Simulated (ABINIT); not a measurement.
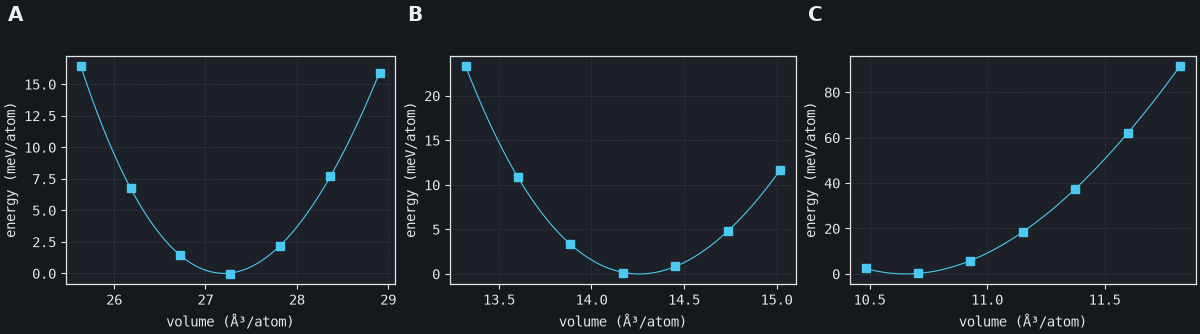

Each panel shows the energy against volume for one of these solids: HfO₂, Fm-3m (No. 225); HgF₂, Fm-3m (No. 225); SnSe, Fm-3m (No. 225).

How it was computed, with ABINIT 10.8.3: plane-wave DFT, no spin polarisation; energies at scaled volumes of the given cell, shape and fractions fixed, counted from the fit's minimum, third-order Birch-Murnaghan fit. Level: r2SCAN.

Question: Which panel belongs to which solid?

Answer: A is SnSe (energy from −0.04 meV/atom to 16.45 meV/atom, V0 27.2 Å³/atom, B0 52.9 GPa); B is HgF₂ (energy from 0.10 meV/atom to 23.35 meV/atom, V0 14.26 Å³/atom, B0 104 GPa); C is HfO₂ (energy from 0.24 meV/atom to 91.61 meV/atom, V0 10.65 Å³/atom, B0 277 GPa).

For HfO₂, limits of the calculation: pressures at fixed basis lie under the slope of the energies.

For HgF₂, limits of the calculation: pressures at fixed basis lie under the slope of the energies; spin-orbit coupling left out, heavy elements.

For SnSe, limits of the calculation: pressures at fixed basis lie under the slope of the energies.

Cost: 3 timed runs behind this (r2SCAN equation of state; inputs of 2 to 3 atoms) needed 7.8 to 11 min of wall time each, on 1 to 4 threads or MPI ranks of Arm Neoverse V1 or Arm Neoverse V2. Launch command of the longest: `abinit run.abi > log 2>&1`. The hosts were shared, so the times are rough.
